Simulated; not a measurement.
# MoHO+ (septet): PBE, BLYP, r2SCAN, B97M-V, PBE0, B3LYP, wB97M-V, B2PLYP over vertical gaps between states, def2-QZVPP

Aim: run MoHO+ (septet) with these functionals over vertical gaps between states, and hold them against the top wave-function level at the same points.

The runs use an electronic-structure code, Gaussian basis; def2-QZVPP, all electrons in the functionals, frozen cores in the correlation of double hybrids and RPA.

To be run: PBE, BLYP, r2SCAN, B97M-V, PBE0, B3LYP, wB97M-V, B2PLYP, at charge 1, septet; charge 1, quintet; charge 1, nonet.

## 1. The geometry

The geometry is a PBE0/def2-TZVP stationary point (not a proven minimum). No spin-orbit coupling is included. Elements past krypton take def2 core potentials.

3 atoms, charge 1, spin multiplicity 7.

Atoms are counted from 1 here; the program's logs count them from 0.

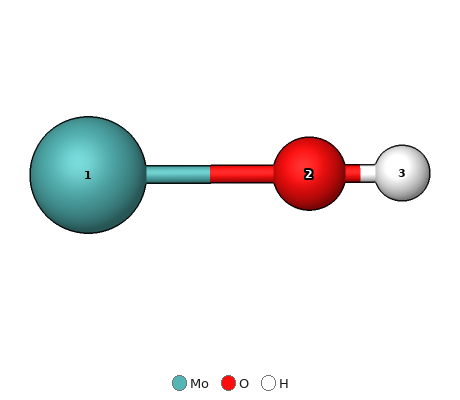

The geometry (molybdenum teal, oxygen red, hydrogen white); atoms are numbered from 1 in the order of the file.

No dispersion term is added; B97M-V, wB97M-V hold VV10 nonlocal correlation. B3LYP takes the VWN-RPA correlation.

The geometry shown and the zero of energy belong to the point charge 1, septet. The yardstick, UCCSD(T), and other wave-function levels (R restricted, U unrestricted, valence and pair active spaces) come from earlier runs.

## 2. PBE, charge 1, septet

File in.yaml:

```yaml
crystal:
  periodic: [false, false, false]
  atoms:
    - {symbol: Mo, position_ang: [0.000000, 0.000000, 1.877700]}
    - {symbol: O, position_ang: [0.000000, 0.000000, -0.450800]}
    - {symbol: H, position_ang: [0.000000, 0.000000, -1.426900]}
basis:
  gaussian: {orbitals: "def2-QZVPP.json"}
total_charge: 1
magnetization: {spin_polarized: true, initial_magnetization: 6}
hamiltonian: {xc: {name: PBE}}
output: {orbitals: {seedname: orbitals}}
```

The run is started by

```
> dft run in.yaml --threads 2 --pin off --events-out ev --progress --plain --max-ram 24576MiB --backend cuda --devices 0, --max-vram 18GiB
```

Log:

```text
Functional definition: PBE
  name "PBE"
  cite "Perdew, Burke & Ernzerhof, Phys. Rev. Lett. 77, 3865 (1996) doi:10.1103/PhysRevLett.77.3865"
  parent pbe
  parameter kappa = 0.804
  parameter beta = 0.06672455060314922
  exchange = pbe_x(kappa = kappa, mu = beta*pi^2/3)
  correlation = pbe_c(beta = beta)
628 factors; their error is unknown
mean field evaluation 1: about -3895.8385 eV, gradient 5.7e1 eV
mean field evaluation 2: about -3856.6229 eV, gradient 1.0e2 eV
mean field evaluation 4: about -3906.3086 eV, gradient 1.1e1 eV
mean field evaluation 8: about -3906.7862 eV, gradient 1.3e-1 eV
mean field evaluation 16: about -3906.5263 eV, gradient 1.0e1 eV
mean field evaluation 32: about -3905.2137 eV, gradient 4.4e-1 eV
mean field evaluation 64: about -3904.4592 eV, gradient 1.1e1 eV
mean field -3906.78620060 eV, -143.5717447572 hartree, gradient 2.9e-5 eV, S^2 12.002856; 6 other end points of the search recorded, 0 dependent functions left out
reference -3906.78624222 eV, -143.5717462869 hartree; 14, 8 occupied and 154, 160 virtual orbitals, 628 factors
Total energy: -3906.78624222 eV, -143.5717462869 hartree
```

Wall time 13 s (1 × H100 (card shared with other runs) with 2 threads of AMD EPYC 7R13, shared host); peak host memory 0.8 GiB.

From the report: ⟨S²⟩ of the determinant 12.003 (pure septet: 12.00).

## 3. PBE, charge 1, quintet

Edit in.yaml of step 2 so:

```diff
@@ -9,3 +9,3 @@
 total_charge: 1
-magnetization: {spin_polarized: true, initial_magnetization: 6}
+magnetization: {spin_polarized: true, initial_magnetization: 4}
 hamiltonian: {xc: {name: PBE}}
```

Same command.

Log, cut to the lines that bear on the results:

```text
Functional definition: PBE
  name "PBE"
  cite "Perdew, Burke & Ernzerhof, Phys. Rev. Lett. 77, 3865 (1996) doi:10.1103/PhysRevLett.77.3865"
  parent pbe
[...]
628 factors; their error is unknown
[...]
mean field -3907.98553375 eV, -143.6158194377 hartree, gradient 4.8e-6 eV, S^2 6.403303; 11 other end points of the search recorded, 0 dependent functions left out
reference -3907.98557553 eV, -143.6158209731 hartree; 13, 9 occupied and 155, 159 virtual orbitals, 628 factors
Total energy: -3907.98557553 eV, -143.6158209731 hartree
```

Wall time 12 s (1 × H100 (card shared with other runs) with 2 threads of AMD EPYC 7R13, shared host); peak host memory 0.82 GiB.

From the report: ⟨S²⟩ of the determinant 6.403 (pure quintet: 6.00).

From charge 1, septet: -27.7 kcal/mol.

## 4. PBE, charge 1, nonet

Edit in.yaml of step 3 so:

```diff
@@ -9,3 +9,3 @@
 total_charge: 1
-magnetization: {spin_polarized: true, initial_magnetization: 4}
+magnetization: {spin_polarized: true, initial_magnetization: 8}
 hamiltonian: {xc: {name: PBE}}
```

Launched as before.

Log:

```text
Functional definition: PBE
  name "PBE"
  cite "Perdew, Burke & Ernzerhof, Phys. Rev. Lett. 77, 3865 (1996) doi:10.1103/PhysRevLett.77.3865"
  parent pbe
  parameter kappa = 0.804
  parameter beta = 0.06672455060314922
  exchange = pbe_x(kappa = kappa, mu = beta*pi^2/3)
  correlation = pbe_c(beta = beta)
628 factors; their error is unknown
mean field evaluation 1: about -3893.1922 eV, gradient 3.9e1 eV
mean field evaluation 2: about -3866.2877 eV, gradient 7.1e1 eV
mean field evaluation 4: about -3899.4733 eV, gradient 5.7e0 eV
mean field evaluation 8: about -3899.6039 eV, gradient 1.3e-1 eV
mean field evaluation 16: about -3897.1855 eV, gradient 6.5e0 eV
mean field -3899.60397852 eV, -143.3078029639 hartree, gradient 3.2e-5 eV, S^2 20.002343; 0 other end points of the search recorded, 0 dependent functions left out
reference -3899.60403278 eV, -143.3078049583 hartree; 15, 7 occupied and 153, 161 virtual orbitals, 628 factors
Total energy: -3899.60403278 eV, -143.3078049583 hartree
```

Wall time 2.9 s (1 × H100 (card shared with other runs) with 2 threads of AMD EPYC 7R13, shared host); peak host memory 0.79 GiB.

From the report: ⟨S²⟩ of the determinant 20.002 (pure nonet: 20.00).

From charge 1, septet: +165.6 kcal/mol.

## 5. BLYP, charge 1, septet

Edit in.yaml of step 4 so:

```diff
@@ -9,4 +9,3 @@
 total_charge: 1
-magnetization: {spin_polarized: true, initial_magnetization: 8}
-hamiltonian: {xc: {name: PBE}}
-output: {orbitals: {seedname: orbitals}}
+magnetization: {spin_polarized: true, initial_magnetization: 6}
+hamiltonian: {xc: {name: BLYP}}
```

Launched as before.

Log, cut to the lines that bear on the results:

```text
Functional definition: BLYP
  name "BLYP"
  cite "Becke, Phys. Rev. A 38, 3098 (1988) doi:10.1103/PhysRevA.38.3098"
  cite "Lee, Yang & Parr, Phys. Rev. B 37, 785 (1988) doi:10.1103/PhysRevB.37.785"
[...]
628 factors; their error is unknown
[...]
mean field -3907.38330152 eV, -143.5936878115 hartree, gradient 1.9e-5 eV, S^2 12.002451; 8 other end points of the search recorded, 0 dependent functions left out
reference -3907.38356707 eV, -143.5936975699 hartree; 14, 8 occupied and 154, 160 virtual orbitals, 628 factors
Total energy: -3907.38356707 eV, -143.5936975699 hartree
```

Run time: 7.5 s. Hardware: 1 × H100 (card shared with other runs) with 2 threads of AMD EPYC 7R13, shared host; peak host memory 0.81 GiB.

From the report: ⟨S²⟩ of the determinant 12.002 (pure septet: 12.00).

## 6. BLYP, charge 1, quintet

Edit in.yaml of step 5 so:

```diff
@@ -9,3 +9,3 @@
 total_charge: 1
-magnetization: {spin_polarized: true, initial_magnetization: 6}
+magnetization: {spin_polarized: true, initial_magnetization: 4}
 hamiltonian: {xc: {name: BLYP}}
```

Same command.

Log, cut to the lines that bear on the results:

```text
Functional definition: BLYP
  name "BLYP"
  cite "Becke, Phys. Rev. A 38, 3098 (1988) doi:10.1103/PhysRevA.38.3098"
  cite "Lee, Yang & Parr, Phys. Rev. B 37, 785 (1988) doi:10.1103/PhysRevB.37.785"
[...]
628 factors; their error is unknown
[...]
mean field -3908.71645214 eV, -143.6426801931 hartree, gradient 6.0e-6 eV, S^2 6.333282; 12 other end points of the search recorded, 0 dependent functions left out
reference -3908.71672169 eV, -143.6426900987 hartree; 13, 9 occupied and 155, 159 virtual orbitals, 628 factors
Total energy: -3908.71672169 eV, -143.6426900987 hartree
```

Wall time 9.5 s (1 × H100 (card shared with other runs) with 2 threads of AMD EPYC 7R13, shared host); peak host memory 0.82 GiB.

From the report: ⟨S²⟩ of the determinant 6.333 (pure quintet: 6.00).

From charge 1, septet: -30.7 kcal/mol.

## 7. BLYP, charge 1, nonet

Edit in.yaml of step 6 so:

```diff
@@ -9,3 +9,3 @@
 total_charge: 1
-magnetization: {spin_polarized: true, initial_magnetization: 4}
+magnetization: {spin_polarized: true, initial_magnetization: 8}
 hamiltonian: {xc: {name: BLYP}}
```

Same command.

Log:

```text
Functional definition: BLYP
  name "BLYP"
  cite "Becke, Phys. Rev. A 38, 3098 (1988) doi:10.1103/PhysRevA.38.3098"
  cite "Lee, Yang & Parr, Phys. Rev. B 37, 785 (1988) doi:10.1103/PhysRevB.37.785"
  parameter beta = 0.0042
  parameter a = 0.04918
  parameter b = 0.132
  parameter c = 0.2533
  parameter d = 0.349
  exchange = b88_x(beta = beta)
  correlation = lyp_c(a = a, b = b, c = c, d = d)
628 factors; their error is unknown
mean field evaluation 1: about -3893.1790 eV, gradient 4.0e1 eV
mean field evaluation 2: about -3851.0957 eV, gradient 8.1e1 eV
mean field evaluation 4: about -3899.7254 eV, gradient 7.6e0 eV
mean field evaluation 8: about -3899.9836 eV, gradient 1.1e-1 eV
mean field evaluation 16: about -3899.9820 eV, gradient 4.0e-5 eV
mean field evaluation 32: about -3896.2759 eV, gradient 8.3e-1 eV
mean field -3899.98204623 eV, -143.3216966964 hartree, gradient 2.6e-5 eV, S^2 20.002020; 3 other end points of the search recorded, 0 dependent functions left out
reference -3899.98234801 eV, -143.3217077863 hartree; 15, 7 occupied and 153, 161 virtual orbitals, 628 factors
Total energy: -3899.98234801 eV, -143.3217077863 hartree
```

Run time: 4.2 s. Hardware: 1 × H100 (card shared with other runs) with 2 threads of AMD EPYC 7R13, shared host; peak host memory 0.8 GiB.

From the report: ⟨S²⟩ of the determinant 20.002 (pure nonet: 20.00).

From charge 1, septet: +170.7 kcal/mol.

## 8. r2SCAN, charge 1, septet

Edit in.yaml of step 7 so:

```diff
@@ -9,3 +9,3 @@
 total_charge: 1
-magnetization: {spin_polarized: true, initial_magnetization: 8}
-hamiltonian: {xc: {name: BLYP}}
+magnetization: {spin_polarized: true, initial_magnetization: 6}
+hamiltonian: {xc: {name: r2SCAN}}
```

The command is unchanged.

Log:

```text
Functional definition: r2SCAN
  name "r2SCAN"
  cite "Furness, Kaplan, Ning, Perdew & Sun, J. Phys. Chem. Lett. 11, 8208 (2020) doi:10.1021/acs.jpclett.0c02405"
  cite "Furness, Kaplan, Ning, Perdew & Sun, J. Phys. Chem. Lett. 11, 9248 (2020) doi:10.1021/acs.jpclett.0c03077"
  parent r2scan
  parameter k0 = 0.174
  parameter k1 = 0.065
  parameter a1 = 4.9479
  exchange = r2scan_x(k0 = k0, k1 = k1, a1 = a1)
  correlation = r2scan_c
628 factors; their error is unknown
mean field evaluation 1: about -3899.7347 eV, gradient 5.2e1 eV
mean field evaluation 2: about -3880.4335 eV, gradient 8.0e1 eV
mean field evaluation 4: about -3908.7192 eV, gradient 5.6e0 eV
mean field evaluation 8: about -3908.8569 eV, gradient 2.5e-2 eV
mean field evaluation 16: about -3908.8549 eV, gradient 2.7e-5 eV
mean field -3908.85490221 eV, -143.6477681392 hartree, gradient 2.7e-5 eV, S^2 12.005323; 2 other end points of the search recorded, 0 dependent functions left out
reference -3908.85491786 eV, -143.6477687142 hartree; 14, 8 occupied and 154, 160 virtual orbitals, 628 factors
Total energy: -3908.85491786 eV, -143.6477687142 hartree
```

It took 7 s on 1 × H100 (card shared with other runs) with 2 threads of AMD EPYC 7R13, shared host; peak host memory 0.82 GiB.

From the report: ⟨S²⟩ of the determinant 12.005 (pure septet: 12.00).

## 9. r2SCAN, charge 1, quintet

Edit in.yaml of step 8 so:

```diff
@@ -9,3 +9,3 @@
 total_charge: 1
-magnetization: {spin_polarized: true, initial_magnetization: 6}
+magnetization: {spin_polarized: true, initial_magnetization: 4}
 hamiltonian: {xc: {name: r2SCAN}}
```

Launched as before.

Log, cut to the lines that bear on the results:

```text
Functional definition: r2SCAN
  name "r2SCAN"
  cite "Furness, Kaplan, Ning, Perdew & Sun, J. Phys. Chem. Lett. 11, 8208 (2020) doi:10.1021/acs.jpclett.0c02405"
  cite "Furness, Kaplan, Ning, Perdew & Sun, J. Phys. Chem. Lett. 11, 9248 (2020) doi:10.1021/acs.jpclett.0c03077"
  parent r2scan
[...]
628 factors; their error is unknown
[...]
mean field -3909.69222451 eV, -143.6785391661 hartree, gradient 7.5e-6 eV, S^2 6.553731; 18 other end points of the search recorded, 0 dependent functions left out
reference -3909.69224040 eV, -143.6785397501 hartree; 13, 9 occupied and 155, 159 virtual orbitals, 628 factors
Total energy: -3909.69224040 eV, -143.6785397501 hartree
```

Run time: 10 s. Hardware: 1 × H100 (card shared with other runs) with 2 threads of AMD EPYC 7R13, shared host; peak host memory 0.84 GiB.

From the report: ⟨S²⟩ of the determinant 6.554 (pure quintet: 6.00). The determinant of r2SCAN (⟨S²⟩ 6.55) is far from a pure spin state, so its energy mixes those of several spin states; that is harmless only where they are near-degenerate.

From charge 1, septet: -19.3 kcal/mol.

## 10. r2SCAN, charge 1, nonet

Edit in.yaml of step 9 so:

```diff
@@ -9,3 +9,3 @@
 total_charge: 1
-magnetization: {spin_polarized: true, initial_magnetization: 4}
+magnetization: {spin_polarized: true, initial_magnetization: 8}
 hamiltonian: {xc: {name: r2SCAN}}
```

Launched as before.

Log:

```text
Functional definition: r2SCAN
  name "r2SCAN"
  cite "Furness, Kaplan, Ning, Perdew & Sun, J. Phys. Chem. Lett. 11, 8208 (2020) doi:10.1021/acs.jpclett.0c02405"
  cite "Furness, Kaplan, Ning, Perdew & Sun, J. Phys. Chem. Lett. 11, 9248 (2020) doi:10.1021/acs.jpclett.0c03077"
  parent r2scan
  parameter k0 = 0.174
  parameter k1 = 0.065
  parameter a1 = 4.9479
  exchange = r2scan_x(k0 = k0, k1 = k1, a1 = a1)
  correlation = r2scan_c
628 factors; their error is unknown
mean field evaluation 1: about -3896.1537 eV, gradient 3.7e1 eV
mean field evaluation 2: about -3882.0818 eV, gradient 5.6e1 eV
mean field evaluation 4: about -3901.6039 eV, gradient 4.2e0 eV
mean field evaluation 8: about -3901.6943 eV, gradient 2.0e-1 eV
mean field evaluation 16: about -3901.6943 eV, gradient 2.5e-5 eV
mean field -3901.69433041 eV, -143.3846219790 hartree, gradient 2.5e-5 eV, S^2 20.005139; 0 other end points of the search recorded, 0 dependent functions left out
reference -3901.69435162 eV, -143.3846227585 hartree; 15, 7 occupied and 153, 161 virtual orbitals, 628 factors
Total energy: -3901.69435162 eV, -143.3846227585 hartree
```

Run time: 6 s. Hardware: 1 × H100 (card shared with other runs) with 2 threads of AMD EPYC 7R13, shared host; peak host memory 0.83 GiB.

From the report: ⟨S²⟩ of the determinant 20.005 (pure nonet: 20.00).

From charge 1, septet: +165.1 kcal/mol.

## 11. B97M-V, charge 1, septet

Edit in.yaml of step 10 so:

```diff
@@ -9,3 +9,3 @@
 total_charge: 1
-magnetization: {spin_polarized: true, initial_magnetization: 8}
-hamiltonian: {xc: {name: r2SCAN}}
+magnetization: {spin_polarized: true, initial_magnetization: 6}
+hamiltonian: {xc: {name: B97M-V}}
```

Launched as before.

Log, cut to the lines that bear on the results:

```text
Functional definition: B97M-V
  name "B97M-V"
  cite "Mardirossian & Head-Gordon, J. Chem. Phys. 142, 074111 (2015) doi:10.1063/1.4907719"
  cite "Becke, J. Chem. Phys. 107, 8554 (1997) doi:10.1063/1.475007"
  cite "Vydrov & Van Voorhis, J. Chem. Phys. 133, 244103 (2010) doi:10.1063/1.3521275"
  # Of w^i u^j: cxij and so on, Table III.
[...]
  gx(w, u) = cx00 + cx01*u + cx02*u^2 + (cx10 + cx11*u)*w
  gss(w, u) = css00 + css02*u^2 + css10*w + (css32*w^3 + css42*w^4)*u^2
  gos(w, u) = cos00 + cos01*u + cos03*u^3 + cos10*w + cos32*w^3*u^2
[...]
      + integral(e_c_pw_mod_opposite_spin*gos(b97_w_opposite, b97_u_opposite)) + vv10(b, c)
628 factors; their error is unknown
[...]
mean field -3908.44475406 eV, -143.6326954726 hartree, gradient 7.6e-5 eV, S^2 12.004434; 8 other end points of the search recorded, 0 dependent functions left out
reference -3908.44480697 eV, -143.6326974172 hartree; 14, 8 occupied and 154, 160 virtual orbitals, 628 factors
Total energy: -3908.44480697 eV, -143.6326974172 hartree
```

Wall time 14 s (1 × H100 (card shared with other runs) with 2 threads of AMD EPYC 7R13, shared host); peak host memory 0.94 GiB.

From the report: ⟨S²⟩ of the determinant 12.004 (pure septet: 12.00).

## 12. B97M-V, charge 1, quintet

Edit in.yaml of step 11 so:

```diff
@@ -9,3 +9,3 @@
 total_charge: 1
-magnetization: {spin_polarized: true, initial_magnetization: 6}
+magnetization: {spin_polarized: true, initial_magnetization: 4}
 hamiltonian: {xc: {name: B97M-V}}
```

Same command.

Log, cut to the lines that bear on the results:

```text
Functional definition: B97M-V
  name "B97M-V"
  cite "Mardirossian & Head-Gordon, J. Chem. Phys. 142, 074111 (2015) doi:10.1063/1.4907719"
  cite "Becke, J. Chem. Phys. 107, 8554 (1997) doi:10.1063/1.475007"
  cite "Vydrov & Van Voorhis, J. Chem. Phys. 133, 244103 (2010) doi:10.1063/1.3521275"
  # Of w^i u^j: cxij and so on, Table III.
[...]
  gx(w, u) = cx00 + cx01*u + cx02*u^2 + (cx10 + cx11*u)*w
  gss(w, u) = css00 + css02*u^2 + css10*w + (css32*w^3 + css42*w^4)*u^2
  gos(w, u) = cos00 + cos01*u + cos03*u^3 + cos10*w + cos32*w^3*u^2
[...]
      + integral(e_c_pw_mod_opposite_spin*gos(b97_w_opposite, b97_u_opposite)) + vv10(b, c)
628 factors; their error is unknown
[...]
mean field -3909.30519570 eV, -143.6643161199 hartree, gradient 3.1e-5 eV, S^2 6.541192; 20 other end points of the search recorded, 0 dependent functions left out
reference -3909.30524989 eV, -143.6643181114 hartree; 13, 9 occupied and 155, 159 virtual orbitals, 628 factors
Total energy: -3909.30524989 eV, -143.6643181114 hartree
```

It took 14 s on 1 × H100 (card shared with other runs) with 2 threads of AMD EPYC 7R13, shared host; peak host memory 0.91 GiB.

From the report: ⟨S²⟩ of the determinant 6.541 (pure quintet: 6.00). The determinant of B97M-V (⟨S²⟩ 6.54) is far from a pure spin state, so its energy mixes those of several spin states; that is harmless only where they are near-degenerate.

From charge 1, septet: -19.8 kcal/mol.

## 13. B97M-V, charge 1, nonet

Edit in.yaml of step 12 so:

```diff
@@ -9,3 +9,3 @@
 total_charge: 1
-magnetization: {spin_polarized: true, initial_magnetization: 4}
+magnetization: {spin_polarized: true, initial_magnetization: 8}
 hamiltonian: {xc: {name: B97M-V}}
```

Launched as before.

Log, cut to the lines that bear on the results:

```text
Functional definition: B97M-V
  name "B97M-V"
  cite "Mardirossian & Head-Gordon, J. Chem. Phys. 142, 074111 (2015) doi:10.1063/1.4907719"
  cite "Becke, J. Chem. Phys. 107, 8554 (1997) doi:10.1063/1.475007"
  cite "Vydrov & Van Voorhis, J. Chem. Phys. 133, 244103 (2010) doi:10.1063/1.3521275"
  # Of w^i u^j: cxij and so on, Table III.
[...]
  gx(w, u) = cx00 + cx01*u + cx02*u^2 + (cx10 + cx11*u)*w
  gss(w, u) = css00 + css02*u^2 + css10*w + (css32*w^3 + css42*w^4)*u^2
  gos(w, u) = cos00 + cos01*u + cos03*u^3 + cos10*w + cos32*w^3*u^2
[...]
      + integral(e_c_pw_mod_opposite_spin*gos(b97_w_opposite, b97_u_opposite)) + vv10(b, c)
628 factors; their error is unknown
[...]
mean field -3901.16121498 eV, -143.3650303484 hartree, gradient 5.1e-5 eV, S^2 20.004099; 0 other end points of the search recorded, 0 dependent functions left out
reference -3901.16128792 eV, -143.3650330289 hartree; 15, 7 occupied and 153, 161 virtual orbitals, 628 factors
Total energy: -3901.16128792 eV, -143.3650330289 hartree
```

Run time: 5.5 s. Hardware: 1 × H100 (card shared with other runs) with 2 threads of AMD EPYC 7R13, shared host; peak host memory 0.9 GiB.

From the report: ⟨S²⟩ of the determinant 20.004 (pure nonet: 20.00).

From charge 1, septet: +168.0 kcal/mol.

## 14. PBE0, charge 1, septet

Edit in.yaml of step 13 so:

```diff
@@ -9,3 +9,4 @@
 total_charge: 1
-magnetization: {spin_polarized: true, initial_magnetization: 8}
-hamiltonian: {xc: {name: B97M-V}}
+magnetization: {spin_polarized: true, initial_magnetization: 6}
+hamiltonian: {xc: {name: PBE0}}
+output: {orbitals: {seedname: orbitals}}
```

Launched as before.

Log:

```text
Functional definition: PBE0
  name "PBE0"
  cite "Adamo & Barone, J. Chem. Phys. 110, 6158 (1999) doi:10.1063/1.478522"
  cite "Perdew, Burke & Ernzerhof, Phys. Rev. Lett. 77, 3865 (1996) doi:10.1103/PhysRevLett.77.3865"
  parent pbe
  parameter a = 0.25
  parameter kappa = 0.804
  parameter beta = 0.06672455060314922
  exchange = (1 - a)*pbe_x(kappa = kappa, mu = beta*pi^2/3) + a*exact_x
  correlation = pbe_c(beta = beta)
690 factors; their error is unknown
mean field evaluation 1: about -3898.8579 eV, gradient 4.8e1 eV
mean field evaluation 2: about -3895.3217 eV, gradient 5.6e1 eV
mean field evaluation 4: about -3906.4547 eV, gradient 2.0e0 eV
mean field evaluation 8: about -3906.4763 eV, gradient 8.0e-2 eV
mean field evaluation 16: about -3906.5036 eV, gradient 1.8e-4 eV
mean field -3906.50363651 eV, -143.5613607185 hartree, gradient 4.4e-5 eV, S^2 12.003622; 2 other end points of the search recorded, 0 dependent functions left out
reference -3906.50366715 eV, -143.5613618444 hartree; 14, 8 occupied and 154, 160 virtual orbitals, 690 factors
Total energy: -3906.50366715 eV, -143.5613618444 hartree
```

Wall time 4.6 s (1 × H100 (card shared with other runs) with 2 threads of AMD EPYC 7R13, shared host); peak host memory 0.81 GiB.

From the report: ⟨S²⟩ of the determinant 12.004 (pure septet: 12.00).

## 15. PBE0, charge 1, quintet

Edit in.yaml of step 14 so:

```diff
@@ -9,3 +9,3 @@
 total_charge: 1
-magnetization: {spin_polarized: true, initial_magnetization: 6}
+magnetization: {spin_polarized: true, initial_magnetization: 4}
 hamiltonian: {xc: {name: PBE0}}
```

The command is unchanged.

Log, cut to the lines that bear on the results:

```text
Functional definition: PBE0
  name "PBE0"
  cite "Adamo & Barone, J. Chem. Phys. 110, 6158 (1999) doi:10.1063/1.478522"
  cite "Perdew, Burke & Ernzerhof, Phys. Rev. Lett. 77, 3865 (1996) doi:10.1103/PhysRevLett.77.3865"
  parent pbe
[...]
690 factors; their error is unknown
[...]
mean field -3907.19633286 eV, -143.5868168400 hartree, gradient 2.6e-5 eV, S^2 6.610081; 15 other end points of the search recorded, 0 dependent functions left out
reference -3907.19636363 eV, -143.5868179708 hartree; 13, 9 occupied and 155, 159 virtual orbitals, 690 factors
Total energy: -3907.19636363 eV, -143.5868179708 hartree
```

It took 11 s on 1 × H100 (card shared with other runs) with 2 threads of AMD EPYC 7R13, shared host; peak host memory 0.84 GiB.

From the report: ⟨S²⟩ of the determinant 6.610 (pure quintet: 6.00). The determinant of PBE0 (⟨S²⟩ 6.61) is far from a pure spin state, so its energy mixes those of several spin states; that is harmless only where they are near-degenerate.

From charge 1, septet: -16.0 kcal/mol.

(Continued in part 2 of 2.)
